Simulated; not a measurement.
# Optical response of ZnS

ZnS in the cubic space group F4̄3m, a = 5.404 Å. The run used r²SCAN, from independent transitions between the bands, on a mesh of 12 × 12 × 12 k-points with the bands interpolated in between, with Gaussian lines of 0.17 eV full width.

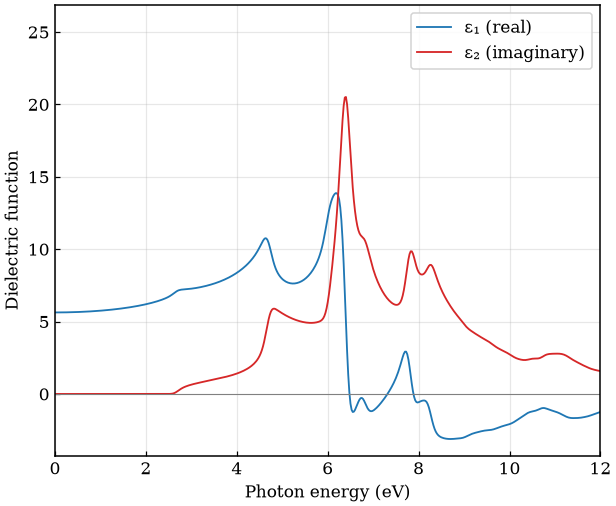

The curve of ε₁ starts from ε∞ = 5.63, which gives a refractive index of 2.37 for light well below the gap. ε₂ is largest at 6.4 eV, where it reaches 20.5, with a further clear peak at 7.8 eV. ε₁ first turns negative at 6.5 eV. The smallest vertical gap is 2.66 eV.

The attraction between electron and hole is left out; it would move strength to lower energies. Local fields are left out too. r²SCAN as a rule gives too small a gap, so direct absorption probably starts at a higher energy in the real crystal.

Values given without a source come from calculations.

The run (SCF, optical response and bands, r2SCAN, ZnS, 2 atoms, k-mesh 7×7×7, cutoff 500 eV, dense mesh 12×12×12) took 14 s on 4 threads of Arm Neoverse V1, shared host.
